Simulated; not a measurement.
# Optical absorption of AgInTe₂ by PBE, r²SCAN and LDA

AgInTe₂ in the tetragonal space group I4̄2d; a = 6.467 Å and c = 12.633 Å. The same cell was run with PBE, r²SCAN and LDA on 6 × 6 × 6 k-points, for independent particles. The plot shows ε₂ for a field along the optic axis.

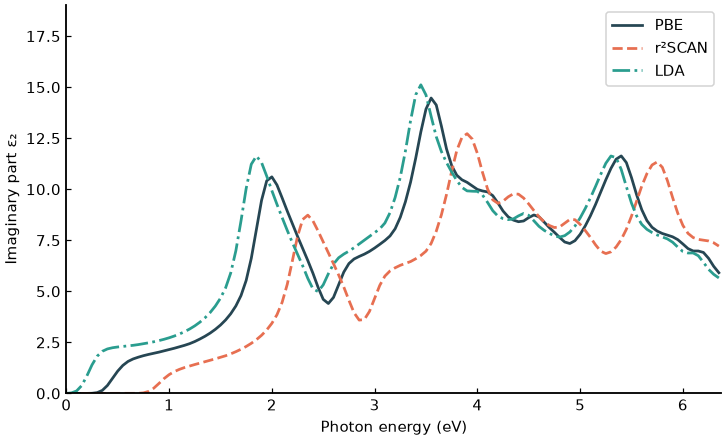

| functional | smallest vertical gap (eV) | ε∞, field along the optic axis |
| --- | --- | --- |
| PBE | 0.42 | 11.32 |
| r²SCAN | 0.86 | 9.01 |
| LDA | 0.19 | 13.46 |

r²SCAN opens the widest vertical gap, 0.86 eV, 0.67 eV more than LDA, and has the lowest ε∞. Small bumps can be left over from the k-mesh. The attraction between electron and hole is left out; it would move strength to lower energies. Local fields are left out. These functionals as a rule give too small a gap, while the missing spin–orbit coupling, sizeable for Te and In, as a rule widens it.

Values given without a source come from calculations.

Wall times of the underlying runs (SCF and optical response, InAgTe2, 8 atoms, k-mesh 5×5×5, dense mesh 6×6×6), all on 4 threads of Arm Neoverse V2, shared host:

| level | cutoff | wall time |
| --- | --- | --- |
| PBE | 420 eV | 6.6 min |
| LDA | 420 eV | 14 min |
| r2SCAN | 500 eV | 10 min |
